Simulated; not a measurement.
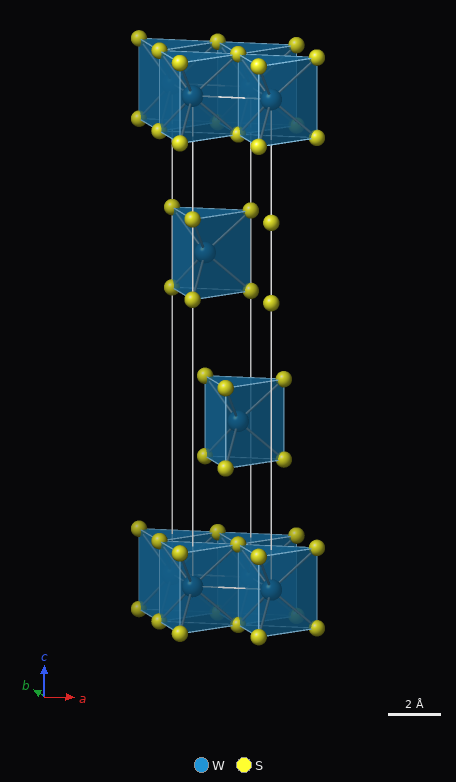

Figure 1. The structure as given in the input (polyhedral view of the cell 3 times as large as that of the calculation, set on its symmetry axes, seen slightly off an axis; polyhedra are completed across the faces of the cell).

# Run report: WS2, geometry relaxation (part 1 of 2)

System: WS2 (R3m, 3 atoms in the cell).
Method: DFT PBEsol, scalar-relativistic, plane waves, PAW, no spin polarisation.

The structure derives from an entry of the Crystallography Open Database. It belongs to a series of runs on one base structure; here: relaxed at 7 GPa.

### Output
```
basis.fft_grid_basis auto: the FFT boxes are laid along the combinations [[1, -1, 0], [0, 1, 0], [0, -1, 1]] of the cell's own vectors, 3.147, 6.629 and 3.147 Å long. The dense box has 24×45×24 points. Along the cell's own vectors, as sized, it would have 45×45×45, 3.52 times as many. Of the 6 symmetry operations that the crystal satisfies within crystal.symmetry.tolerance (time reversal apart; of a slab, those that keep its plane) the dense box along the cell's own vectors carries 6, and the one as laid loses 4 of those. basis.fft_grid_basis: typed keeps the cell's own vectors: state it where this run's energies or levels are differenced outside the engine with another run's, or held beside a run that keeps those vectors. Those combinations have planes normal to reciprocal vector 3, as the cell's own vectors have. Each planar average written beside output.write_density, output.write_potential has a row for each plane of the box: 24. The volumetric files lie along those combinations, not along the cell's own vectors: a cube or XSF file states them, and fields.json those of NumPy files.
Engine: dft, x86_64-unknown-linux-gnu
Pseudopotentials: kind: paw
Pseudopotential: W, paw, valence charge 14, recommended cutoff 420 eV (normal), W.paw
Pseudopotential: S, paw, valence charge 6, recommended cutoff 420 eV (normal), S.paw
Functional definition: PBEsol
  exchange = pbesol_x
  correlation = pbesol_c
Crystal: 3 atoms, lattice volume = 54.693 Å³
Basis set: ecut = 420 eV, 1059 PW (Γ), FFT grids on a1−a2, a2, −a2+a3, exchange–correlation on 48×90×48 points (8 copies of the dense FFT grid, shifted against one another)
Bands: 17, of which v1, the nominal top of the filled ones, is band 13 counted from 1 (12 counted from 0)
Symmetry: 6 space group operations
Space group: R3m (ITA 160), of the structure as read, at distance tolerance 3.8e-5 Å
k-points: 189 of 1728 (time reversal used)
Non-local potential: W, projectors of the file, l = 0: 3, l = 1: 2, l = 2: 2, l = 3: 1
Non-local potential: S, projectors of the file, l = 0: 2, l = 1: 2, l = 2: 2
PAW form: soft (Blöchl's): semilocal exchange-correlation on the pseudo side does not see the compensation charge
PAW frozen core: W, regenerated for the run's functional, and the local potential with it (the file was generated under x = pbe(κ = 0.804, μ = 0.2195149727645171), c = pbe(β = 0.06672455060314922))
PAW frozen core: S, regenerated for the run's functional, and the local potential with it (the file was generated under x = pbe(κ = 0.804, μ = 0.2195149727645171), c = pbe(β = 0.06672455060314922))
PAW one-centre angular grid: W, 590 points (default); XC on 64 Gauss nodes
PAW one-centre angular grid: S, 110 points (default); XC on 64 Gauss nodes
Initial density: superposition of atomic densities (neutral atoms: chi_scale 0, normalization atom), corrected by the library's trained network
Initial wavefunctions: pseudopotential atomic-orbital guess
Functional: x = pbesol(κ = 0.804, μ = 0.12345679012345678), c = pbesol(β = 0.046)
SCF iter   1: F=—  HF=-12029.085616 eV  |F-HF|=—  |Δ(HF+E_count)|=         —  Δρ=8.83e-3  dr2=8.07e-2  ethr=1.77e-3  ⟨swp⟩=5.0  Hψ=16010  notcnv=0  defer=265
preconditioner: auto → none  [insulator: Δε(μ)=1.154 eV  Ē_g=8.804 eV  n_scr=16 (ndim 8)  ℏωp=21.3 eV  f_vac=0.028  ε∞_Penn≈6.9]
SCF iter   2: F=—  HF=-12029.115025 eV  |F-HF|=—  |Δ(HF+E_count)|=   2.94e-2  Δρ=1.12e-2  dr2=2.49e-1  ethr=3.10e-4  ⟨swp⟩=3.4  Hψ=6858  notcnv=0  defer=373  recentre
SCF iter   3: F=—  HF=-12029.075014 eV  |F-HF|=—  |Δ(HF+E_count)|=   4.00e-2  Δρ=3.43e-3  dr2=4.93e-3  ethr=3.10e-4  ⟨swp⟩=2.4  Hψ=5030  notcnv=0  defer=371
SCF iter   4: F=—  HF=-12029.076213 eV  |F-HF|=—  |Δ(HF+E_count)|=   1.20e-3  Δρ=9.51e-4  dr2=1.75e-4  ethr=1.90e-5  ⟨swp⟩=2.3  Hψ=5735  notcnv=0  defer=378
SCF iter   5: F=—  HF=-12029.076429 eV  |F-HF|=—  |Δ(HF+E_count)|=   2.15e-4  Δρ=2.69e-4  dr2=4.76e-5  ethr=6.74e-7  ⟨swp⟩=2.0  Hψ=4781  notcnv=0  defer=373
SCF iter   6: F=—  HF=-12029.076459 eV  |F-HF|=—  |Δ(HF+E_count)|=   3.02e-5  Δρ=1.35e-4  dr2=1.86e-5  ethr=1.83e-7  ⟨swp⟩=2.0  Hψ=4711  notcnv=0  defer=82
SCF iter   7: F=—  HF=-12029.076459 eV  |F-HF|=—  |Δ(HF+E_count)|=   2.29e-7  Δρ=6.05e-5  dr2=3.57e-6  ethr=7.15e-8  ⟨swp⟩=1.0  Hψ=3215  notcnv=0  defer=80
SCF iter   8: F=-12029.076459 eV  HF=-12029.076459 eV  |F-HF|=2.59e-8  |Δ(HF+E_count)|=   2.16e-7  Δρ=1.29e-5  dr2=9.55e-8  ethr=3.85e-10  ⟨swp⟩=11.8  Hψ=28527  notcnv=0
SCF 1 converged in 8 iterations: F = -12029.076459 eV  dr2 = 9.55e-8
  greatest PAW one-centre occupation: 1.000 electrons in one spin orbital (limit 2), on the W atom at site 0 (counted from 0), in its partial waves of l = 0
relax step   1: F+E_penalty+E_count = -12029.07645899 eV  Δ(F+E_penalty+E_count) = +0.000e0 eV  max|allowed force component| = 3.209e-4 eV/Å  Δτ_max = 0.0000 Å  P = +0.001 GPa  Ω = 54.693 Å³  (8 SCF iters, dr2 threshold 1.00e-7 eV, accepted)
Crystal: 3 atoms, lattice volume = 48.630 Å³
Basis set: ecut = 420 eV, 951 PW (Γ), FFT grids on a1−a2, a2, −a2+a3, exchange–correlation on 48×90×48 points (8 copies of the dense FFT grid, shifted against one another)
Initial density: handed on by an earlier stage of this run
Initial wavefunctions: those handed on with the density
iter 1 solved again at ethr=5.31e-4 eV; its pass at ethr=3.10e-3 eV (dr2=1.38e-1 eV) is discarded
SCF iter   1: F=—  HF=-12028.963911 eV  |F-HF|=—  |Δ(HF+E_count)|=         —  Δρ=1.01e-2  dr2=1.40e-1  ethr=5.31e-4  ⟨swp⟩=1.0  Hψ=17762  notcnv=0  defer=194
preconditioner: auto → none  [insulator: Δε(μ)=0.876 eV  Ē_g=9.172 eV  n_scr=10 (ndim 8)  ℏωp=22.6 eV  f_vac=0.000  ε∞_Penn≈7.1]
SCF iter   2: F=—  HF=-12029.000964 eV  |F-HF|=—  |Δ(HF+E_count)|=   3.71e-2  Δρ=1.49e-2  dr2=4.16e-1  ethr=5.31e-4  ⟨swp⟩=3.0  Hψ=5310  notcnv=0  defer=372  recentre
SCF iter   3: F=—  HF=-12028.938723 eV  |F-HF|=—  |Δ(HF+E_count)|=   6.22e-2  Δρ=4.99e-3  dr2=1.74e-2  ethr=5.31e-4  ⟨swp⟩=2.6  Hψ=5684  notcnv=0  defer=374
SCF iter   4: F=—  HF=-12028.935451 eV  |F-HF|=—  |Δ(HF+E_count)|=   3.27e-3  Δρ=1.62e-3  dr2=5.31e-4  ethr=6.70e-5  ⟨swp⟩=2.1  Hψ=4682  notcnv=0  defer=378
SCF iter   5: F=—  HF=-12028.935428 eV  |F-HF|=—  |Δ(HF+E_count)|=   2.28e-5  Δρ=1.85e-4  dr2=1.89e-5  ethr=2.04e-6  ⟨swp⟩=2.7  Hψ=5439  notcnv=0  defer=378
SCF iter   6: F=—  HF=-12028.935441 eV  |F-HF|=—  |Δ(HF+E_count)|=   1.27e-5  Δρ=8.97e-5  dr2=1.37e-5  ethr=7.25e-8  ⟨swp⟩=2.0  Hψ=4725  notcnv=0  defer=31
SCF iter   7: F=—  HF=-12028.935438 eV  |F-HF|=—  |Δ(HF+E_count)|=   2.54e-6  Δρ=3.62e-5  dr2=6.14e-7  ethr=5.28e-8  ⟨swp⟩=2.0  Hψ=4227  notcnv=0  defer=27
SCF iter   8: F=-12028.935438 eV  HF=-12028.935438 eV  |F-HF|=1.23e-9  |Δ(HF+E_count)|=   6.88e-8  Δρ=7.02e-6  dr2=1.27e-8  ethr=1.15e-9  ⟨swp⟩=12.2  Hψ=27937  notcnv=0
SCF 2 converged in 8 iterations: F = -12028.935438 eV  dr2 = 1.27e-8
relax step   2: F+E_penalty+E_count = -12028.93543839 eV  Δ(F+E_penalty+E_count) = +1.410e-1 eV  max|allowed force component| = 2.096e-2 eV/Å  Δτ_max = 0.1165 Å  P = +9.268 GPa  Ω = 48.630 Å³  energy of the carried Pulay correction = +1.005e-3 eV  (8 SCF iters, dr2 threshold 3.00e-7 eV, accepted)
Crystal: 3 atoms, lattice volume = 47.453 Å³
Basis set: ecut = 420 eV, 937 PW (Γ), FFT grids on a1−a2, a2, −a2+a3, exchange–correlation on 48×90×48 points (8 copies of the dense FFT grid, shifted against one another)
iter 1 solved again at ethr=4.87e-5 eV; its pass at ethr=3.10e-3 eV (dr2=1.27e-2 eV) is discarded
SCF iter   1: F=—  HF=-12028.955826 eV  |F-HF|=—  |Δ(HF+E_count)|=         —  Δρ=5.85e-3  dr2=1.25e-2  ethr=4.87e-5  ⟨swp⟩=1.9  Hψ=20387  notcnv=0  defer=295
preconditioner: auto → none  [insulator: Δε(μ)=0.576 eV  Ē_g=9.167 eV  n_scr=16 (ndim 8)  ℏωp=22.9 eV  f_vac=0.000  ε∞_Penn≈7.2]
SCF iter   2: F=—  HF=-12028.955316 eV  |F-HF|=—  |Δ(HF+E_count)|=   5.10e-4  Δρ=3.56e-3  dr2=1.42e-2  ethr=4.81e-5  ⟨swp⟩=2.2  Hψ=5166  notcnv=0  defer=378
SCF iter   3: F=—  HF=-12028.953950 eV  |F-HF|=—  |Δ(HF+E_count)|=   1.37e-3  Δρ=2.57e-3  dr2=5.87e-3  ethr=4.81e-5  ⟨swp⟩=2.4  Hψ=4887  notcnv=0  defer=378
SCF iter   4: F=—  HF=-12028.953241 eV  |F-HF|=—  |Δ(HF+E_count)|=   7.09e-4  Δρ=1.25e-3  dr2=1.05e-3  ethr=2.26e-5  ⟨swp⟩=1.7  Hψ=3344  notcnv=0  defer=308
SCF iter   5: F=—  HF=-12028.953110 eV  |F-HF|=—  |Δ(HF+E_count)|=   1.30e-4  Δρ=3.43e-4  dr2=9.48e-5  ethr=4.05e-6  ⟨swp⟩=1.8  Hψ=3585  notcnv=0  defer=170
SCF iter   6: F=—  HF=-12028.953098 eV  |F-HF|=—  |Δ(HF+E_count)|=   1.20e-5  Δρ=7.03e-5  dr2=1.84e-6  ethr=3.65e-7  ⟨swp⟩=2.0  Hψ=4296  notcnv=0
SCF iter   7: F=-12028.953098 eV  HF=-12028.953098 eV  |F-HF|=1.16e-8  |Δ(HF+E_count)|=   3.09e-8  Δρ=1.74e-5  dr2=5.53e-8  ethr=1.15e-9  ⟨swp⟩=10.0  Hψ=27544  notcnv=0
SCF 3 converged in 7 iterations: F = -12028.953098 eV  dr2 = 5.53e-8
relax step   3: F+E_penalty+E_count = -12028.95309848 eV  Δ(F+E_penalty+E_count) = -1.766e-2 eV  max|allowed force component| = 1.274e-1 eV/Å  Δτ_max = 0.0684 Å  P = +7.709 GPa  Ω = 47.453 Å³  energy of the carried Pulay correction = +1.207e-3 eV  (7 SCF iters, dr2 threshold 3.00e-7 eV, accepted)
Crystal: 3 atoms, lattice volume = 47.927 Å³
Basis set: ecut = 420 eV, 955 PW (Γ), FFT grids on a1−a2, a2, −a2+a3, exchange–correlation on 48×90×48 points (8 copies of the dense FFT grid, shifted against one another)
iter 1 solved again at ethr=9.85e-6 eV; its pass at ethr=3.10e-3 eV (dr2=2.56e-3 eV) is discarded
SCF iter   1: F=—  HF=-12028.978035 eV  |F-HF|=—  |Δ(HF+E_count)|=         —  Δρ=1.14e-3  dr2=2.47e-3  ethr=9.85e-6  ⟨swp⟩=2.0  Hψ=17155  notcnv=0  defer=378
preconditioner: auto → none  [insulator: Δε(μ)=0.592 eV  Ē_g=9.117 eV  n_scr=16 (ndim 8)  ℏωp=22.8 eV  f_vac=0.001  ε∞_Penn≈7.2]
SCF iter   2: F=—  HF=-12028.978737 eV  |F-HF|=—  |Δ(HF+E_count)|=   7.02e-4  Δρ=2.05e-3  dr2=7.32e-3  ethr=9.50e-6  ⟨swp⟩=2.9  Hψ=5201  notcnv=0  defer=378  recentre
SCF iter   3: F=—  HF=-12028.977586 eV  |F-HF|=—  |Δ(HF+E_count)|=   1.15e-3  Δρ=4.66e-4  dr2=1.70e-4  ethr=9.50e-6  ⟨swp⟩=2.5  Hψ=5047  notcnv=0  defer=378
SCF iter   4: F=—  HF=-12028.977556 eV  |F-HF|=—  |Δ(HF+E_count)|=   3.00e-5  Δρ=1.50e-4  dr2=4.67e-6  ethr=6.54e-7  ⟨swp⟩=2.1  Hψ=4346  notcnv=0  defer=155
SCF iter   5: F=—  HF=-12028.977556 eV  |F-HF|=—  |Δ(HF+E_count)|=   6.29e-7  Δρ=4.29e-5  dr2=2.34e-6  ethr=1.80e-8  ⟨swp⟩=2.0  Hψ=4795  notcnv=0  defer=161
SCF iter   6: F=-12028.977556 eV  HF=-12028.977556 eV  |F-HF|=6.70e-8  |Δ(HF+E_count)|=   4.30e-7  Δρ=1.79e-5  dr2=1.29e-7  ethr=1.15e-9  ⟨swp⟩=10.7  Hψ=27550  notcnv=0
SCF 4 converged in 6 iterations: F = -12028.977556 eV  dr2 = 1.29e-7
relax step   4: F+E_penalty+E_count = -12028.97755599 eV  Δ(F+E_penalty+E_count) = -2.446e-2 eV  max|allowed force component| = 1.547e-2 eV/Å  Δτ_max = 0.0078 Å  P = +6.548 GPa  Ω = 47.927 Å³  energy of the carried Pulay correction = +1.121e-3 eV  (6 SCF iters, dr2 threshold 3.00e-7 eV, accepted)
Crystal: 3 atoms, lattice volume = 47.691 Å³
iter 1 solved again at ethr=8.54e-7 eV; its pass at ethr=3.10e-3 eV (dr2=2.22e-4 eV) is discarded
SCF iter   1: F=—  HF=-12028.967488 eV  |F-HF|=—  |Δ(HF+E_count)|=         —  Δρ=4.48e-4  dr2=2.06e-4  ethr=8.54e-7  ⟨swp⟩=2.0  Hψ=16639  notcnv=0  defer=376
preconditioner: auto → none  [insulator: Δε(μ)=0.563 eV  Ē_g=9.129 eV  n_scr=16 (ndim 8)  ℏωp=22.8 eV  f_vac=0.000  ε∞_Penn≈7.2]
SCF iter   2: F=—  HF=-12028.967521 eV  |F-HF|=—  |Δ(HF+E_count)|=   3.35e-5  Δρ=5.38e-4  dr2=4.78e-4  ethr=7.92e-7  ⟨swp⟩=2.0  Hψ=4884  notcnv=0  defer=377
SCF iter   3: F=—  HF=-12028.967449 eV  |F-HF|=—  |Δ(HF+E_count)|=   7.28e-5  Δρ=1.71e-4  dr2=2.69e-5  ethr=7.92e-7  ⟨swp⟩=2.0  Hψ=4632  notcnv=0  defer=376
SCF iter   4: F=—  HF=-12028.967445 eV  |F-HF|=—  |Δ(HF+E_count)|=   3.99e-6  Δρ=6.01e-5  dr2=1.00e-6  ethr=1.03e-7  ⟨swp⟩=2.5  Hψ=4148  notcnv=0  defer=376
SCF iter   5: F=—  HF=-12028.967445 eV  |F-HF|=—  |Δ(HF+E_count)|=   1.01e-7  Δρ=1.90e-5  dr2=5.41e-7  ethr=1.15e-9  ⟨swp⟩=13.5  Hψ=28143  notcnv=0
SCF iter   6: F=-12028.967445 eV  HF=-12028.967445 eV  |F-HF|=4.74e-9  |Δ(HF+E_count)|=   1.06e-7  Δρ=5.70e-6  dr2=1.21e-8  ethr=1.15e-9  ⟨swp⟩=9.5  Hψ=21227  notcnv=0
SCF 5 converged in 6 iterations: F = -12028.967445 eV  dr2 = 1.21e-8
relax step   5: F+E_penalty+E_count = -12028.96744454 eV  Δ(F+E_penalty+E_count) = +1.011e-2 eV  max|allowed force component| = 3.183e-3 eV/Å  Δτ_max = 0.0052 Å  P = +7.083 GPa  Ω = 47.691 Å³  energy of the carried Pulay correction = +1.163e-3 eV  (6 SCF iters, dr2 threshold 3.00e-7 eV, accepted)
Crystal: 3 atoms, lattice volume = 47.753 Å³
iter 1 solved again at ethr=4.79e-8 eV; its pass at ethr=3.10e-3 eV (dr2=1.25e-5 eV) is discarded
SCF iter   1: F=—  HF=-12028.970198 eV  |F-HF|=—  |Δ(HF+E_count)|=         —  Δρ=1.66e-4  dr2=1.01e-5  ethr=4.79e-8  ⟨swp⟩=3.0  Hψ=16988  notcnv=0  defer=378
preconditioner: auto → none  [insulator: Δε(μ)=0.573 eV  Ē_g=9.127 eV  n_scr=16 (ndim 8)  ℏωp=22.8 eV  f_vac=0.000  ε∞_Penn≈7.2]
SCF iter   2: F=—  HF=-12028.970197 eV  |F-HF|=—  |Δ(HF+E_count)|=   1.84e-6  Δρ=8.29e-5  dr2=4.83e-6  ethr=3.90e-8  ⟨swp⟩=2.0  Hψ=4533  notcnv=0  defer=378
SCF iter   3: F=—  HF=-12028.970197 eV  |F-HF|=—  |Δ(HF+E_count)|=   6.76e-7  Δρ=7.50e-5  dr2=8.51e-6  ethr=1.86e-8  ⟨swp⟩=2.0  Hψ=4530  notcnv=0  defer=378
SCF iter   4: F=—  HF=-12028.970196 eV  |F-HF|=—  |Δ(HF+E_count)|=   1.36e-6  Δρ=2.16e-5  dr2=1.22e-7  ethr=1.86e-8  ⟨swp⟩=2.0  Hψ=4311  notcnv=0  defer=378
SCF iter   5: F=-12028.970196 eV  HF=-12028.970196 eV  |F-HF|=4.35e-9  |Δ(HF+E_count)|=   3.44e-9  Δρ=4.18e-6  dr2=8.31e-9  ethr=3.02e-10  ⟨swp⟩=12.0  Hψ=24916  notcnv=0
SCF 6 converged in 5 iterations: F = -12028.970196 eV  dr2 = 8.31e-9
relax step   6: F+E_penalty+E_count = -12028.97019592 eV  Δ(F+E_penalty+E_count) = -2.751e-3 eV  max|allowed force component| = 8.431e-4 eV/Å  Δτ_max = 0.0022 Å  P = +7.009 GPa  Ω = 47.753 Å³  energy of the carried Pulay correction = +1.152e-3 eV  (5 SCF iters, dr2 threshold 7.85e-8 eV, accepted)
Initial wavefunctions: pseudopotential atomic-orbital guess (no wavefunctions were taken with the density)
iter 1 solved again at ethr=1.94e-7 eV; its pass at ethr=3.10e-3 eV (dr2=5.05e-5 eV) is discarded
SCF iter   1: F=—  HF=-12028.969322 eV  |F-HF|=—  |Δ(HF+E_count)|=         —  Δρ=1.89e-4  dr2=2.23e-6  ethr=1.94e-7  ⟨swp⟩=3.0  Hψ=24274  notcnv=0  defer=378
preconditioner: auto → none  [insulator: Δε(μ)=0.572 eV  Ē_g=9.127 eV  n_scr=16 (ndim 8)  ℏωp=22.8 eV  f_vac=0.000  ε∞_Penn≈7.2]
SCF iter   2: F=—  HF=-12028.969322 eV  |F-HF|=—  |Δ(HF+E_count)|=   3.53e-7  Δρ=9.23e-5  dr2=5.02e-7  ethr=8.57e-9  ⟨swp⟩=2.2  Hψ=4809  notcnv=0  defer=250
SCF iter   3: F=—  HF=-12028.969322 eV  |F-HF|=—  |Δ(HF+E_count)|=   3.43e-7  Δρ=1.26e-5  dr2=2.43e-7  ethr=1.93e-9  ⟨swp⟩=2.0  Hψ=5665  notcnv=0  defer=250
SCF iter   4: F=—  HF=-12028.969322 eV  |F-HF|=—  |Δ(HF+E_count)|=   4.78e-8  Δρ=5.39e-6  dr2=1.22e-8  ethr=9.36e-10  ⟨swp⟩=2.0  Hψ=4306  notcnv=0  defer=250
SCF iter   5: F=—  HF=-12028.969322 eV  |F-HF|=—  |Δ(HF+E_count)|=  7.53e-10  Δρ=2.85e-6  dr2=9.97e-9  ethr=4.70e-11  ⟨swp⟩=2.0  Hψ=4571  notcnv=0  defer=250
SCF iter   6: F=—  HF=-12028.969322 eV  |F-HF|=—  |Δ(HF+E_count)|=   1.51e-9  Δρ=8.84e-7  dr2=1.09e-10  ethr=3.84e-11  ⟨swp⟩=2.1  Hψ=3937  notcnv=0  defer=250
SCF iter   7: F=—  HF=-12028.969322 eV  |F-HF|=—  |Δ(HF+E_count)|=  3.46e-11  Δρ=2.32e-7  dr2=8.92e-12  ethr=1.00e-12  ⟨swp⟩=1.9  Hψ=3708  notcnv=0  defer=250
SCF iter   8: F=-12028.969322 eV  HF=-12028.969322 eV  |F-HF|=1.82e-12  |Δ(HF+E_count)|=  3.64e-12  Δρ=4.00e-8  dr2=3.64e-13  ethr=1.00e-12  ⟨swp⟩=9.0  Hψ=18190  notcnv=0
SCF 7 converged in 8 iterations: F = -12028.969322 eV  dr2 = 3.64e-13
relax step   7: F+E_penalty+E_count = -12028.96932235 eV  Δ(F+E_penalty+E_count) = +8.736e-4 eV  max|allowed force component| = 1.144e-3 eV/Å  Δτ_max = 0.0000 Å  P = +7.003 GPa  Ω = 47.753 Å³  stress off target by 3.14e-3 GPa  SCF on the basis re-selected at this cell (its energy is not comparable with the rows above)  (8 SCF iters)
basis re-selected at this cell: Δ(F+E_penalty+E_count) = +8.736e-4 eV, ΔP = -0.006 GPa vs the last step (what re-selecting the basis moved, of the pressure what is left beyond the Pulay correction that the steps carried, after the strain that the cell walked since its last selection, with what the two solves' SCF thresholds leave and, on support functions, any second-order correction that the steps lacked; it is no measure of the basis error at this ecutwfc). This SCF's stress stands 3.14e-3 GPa from its target on what of the cell is left free (relax.cell.stress_tol is 2.00e-2 GPa) and its largest allowed force component is 1.14e-3 eV/Å (relax.f_tol is 1.00e-3 eV/Å): not within both, so this SCF does not close the relaxation
iter 1 solved again at ethr=3.02e-10 eV; its pass at ethr=3.10e-3 eV (dr2=7.86e-8 eV) is discarded
SCF iter   1: F=—  HF=-12028.969322 eV  |F-HF|=—  |Δ(HF+E_count)|=         —  Δρ=1.26e-5  dr2=8.25e-8  ethr=3.02e-10  ⟨swp⟩=2.0  Hψ=15275  notcnv=0
SCF iter   2: F=—  HF=-12028.969322 eV  |F-HF|=—  |Δ(HF+E_count)|=   1.08e-7  Δρ=8.81e-6  dr2=1.21e-7  ethr=3.02e-10  ⟨swp⟩=2.1  Hψ=4902  notcnv=0
SCF iter   3: F=—  HF=-12028.969322 eV  |F-HF|=—  |Δ(HF+E_count)|=   1.44e-8  Δρ=5.60e-6  dr2=3.80e-8  ethr=3.02e-10  ⟨swp⟩=2.0  Hψ=4522  notcnv=0
SCF iter   4: F=—  HF=-12028.969322 eV  |F-HF|=—  |Δ(HF+E_count)|=   5.30e-9  Δρ=2.38e-6  dr2=5.50e-9  ethr=1.46e-10  ⟨swp⟩=1.0  Hψ=3213  notcnv=0
SCF iter   5: F=—  HF=-12028.969322 eV  |F-HF|=—  |Δ(HF+E_count)|=  8.55e-10  Δρ=5.25e-7  dr2=2.57e-10  ethr=2.11e-11  ⟨swp⟩=1.6  Hψ=3409  notcnv=0
SCF iter   6: F=-12028.969322 eV  HF=-12028.969322 eV  |F-HF|=2.36e-11  |Δ(HF+E_count)|=  1.46e-11  Δρ=1.36e-7  dr2=2.47e-11  ethr=1.00e-12  ⟨swp⟩=8.0  Hψ=19550  notcnv=0
SCF 8 converged in 6 iterations: F = -12028.969322 eV  dr2 = 2.47e-11
relax step   8: F+E_penalty+E_count = -12028.96932221 eV  Δ(F+E_penalty+E_count) = +1.458e-7 eV  max|allowed force component| = 2.178e-3 eV/Å  Δτ_max = 0.0002 Å  P = +6.986 GPa  Ω = 47.753 Å³  (6 SCF iters, dr2 threshold 8.19e-11 eV, rejected (line search))
iter 1 solved again at ethr=8.89e-11 eV; its pass at ethr=3.10e-3 eV (dr2=2.31e-8 eV) is discarded
```

Time and hardware: the PBEsol cell relaxation behind this (3 atoms in its input) took 95 s of wall time on one thread of Intel Xeon 6975P-C (Granite Rapids), with a peak memory of 0.57 GiB. Command: `dft run input.yaml --threads 1 --pin off --max-ram 3072MiB --backend cpu --events-out ev --progress --plain --runs-dir out`. The host was shared, and the program was a development build.
